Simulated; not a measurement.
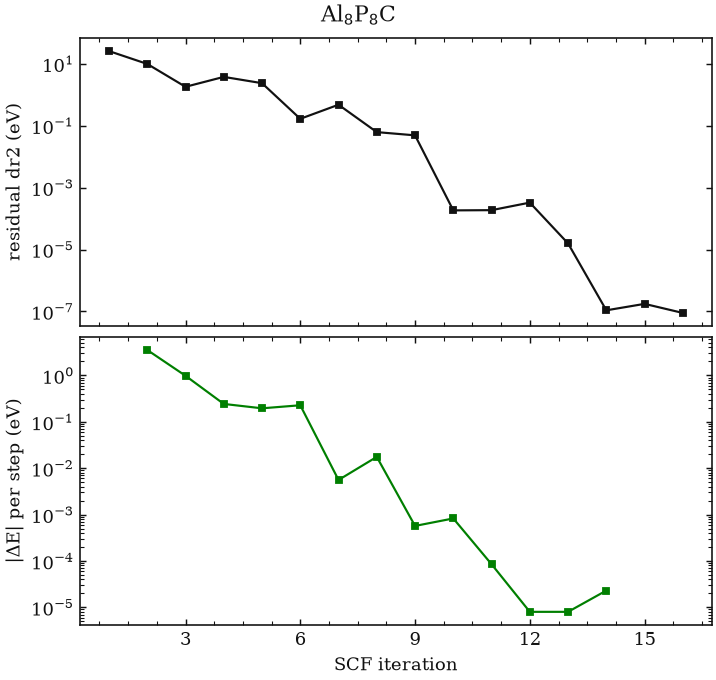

The plot shows the SCF iterations of a calculation: density residual dr2, step-to-step change of the Harris–Foulkes energy. Energy differences below 3 × 10⁻⁶ eV aren't drawn.

Al$_{8}$P$_{8}$C (defect cell, 17 atoms in the cell, total charge +2), run with an electronic-structure code.

```
crystal:
  lattice:
    - [0.0, 5.5073398843, -5.5073398843]
    - [5.5073398843, 5.5073398843, 0.0]
    - [5.5073398843, 0.0, -5.5073398843]
  atoms:
    - { symbol: Al, position: [-0.0076142029, 0.0025380676, 0.5025380676] }
    - { symbol: Al, position: [-0.000276705, 0.499723295, 0.5008301149] }
    - { symbol: Al, position: [0.5025380676, 0.0025380676, 0.5025380676] }
    - { symbol: Al, position: [0.5025380676, 0.4923857971, 0.5025380676] }
    - { symbol: Al, position: [-0.000276705, 0.0008301149, 0.999723295] }
    - { symbol: Al, position: [-0.000276705, 0.499723295, 0.999723295] }
    - { symbol: Al, position: [0.5025380676, 0.0025380676, 0.9923857971] }
    - { symbol: Al, position: [0.5008301149, 0.499723295, 0.999723295] }
    - { symbol: P, position: [0.1262053477, 0.1237946523, 0.1262053477] }
    - { symbol: P, position: [0.125, 0.625, 0.125] }
    - { symbol: P, position: [0.6237946523, 0.1237946523, 0.1262053477] }
    - { symbol: P, position: [0.6237946523, 0.6262053477, 0.1262053477] }
    - { symbol: P, position: [0.1262053477, 0.1237946523, 0.6237946523] }
    - { symbol: P, position: [0.1262053477, 0.6262053477, 0.6237946523] }
    - { symbol: P, position: [0.625, 0.125, 0.625] }
    - { symbol: P, position: [0.6237946523, 0.6262053477, 0.6237946523] }
    - { symbol: C, position: [0.875, 0.375, 0.875] }
  host:
    lattice:
      - [0.0, 2.7536699422, 2.7536699422]
      - [2.7536699422, 0.0, 2.7536699422]
      - [2.7536699422, 2.7536699422, 0.0]
    atoms:
      - { symbol: Al, position: [0.0, 0.0, 0.0] }
      - { symbol: P, position: [0.75, 0.75, 0.75] }
total_charge: 2
basis:
  ecutwfc: 420
  xc_grid: 2
kpoints:
  mp_grid: { grid: [2, 2, 2], shift: [0.0, 0.0, 0.0] }
hamiltonian:
  xc: pbe
scf:
  occupations: { method: gaussian, width: 0.01 }
  initial_density: { chi_scale: 0.3 }
output:
  forces: true
  eigenvalues: true
```

Command:
```bash
dft run input.yaml --threads 4 --pin off --max-ram 10240MiB --backend cpu --events-out ev --progress --plain --runs-dir out
```

### Did the calculation converge?

Converged, in 16 iterations. The residual falls unevenly and jumps up by a factor of two or more twice on the way down. From the first spectrum the program read the system as an insulator and chose the Resta preconditioner.

Timing: the run behind this (17 atoms in its input) needed 1.9 s (wall time) on 4 threads of Arm Neoverse V1, with a peak memory of 0.6 GiB. The machine was shared, so the time is rough. The program was a development build.
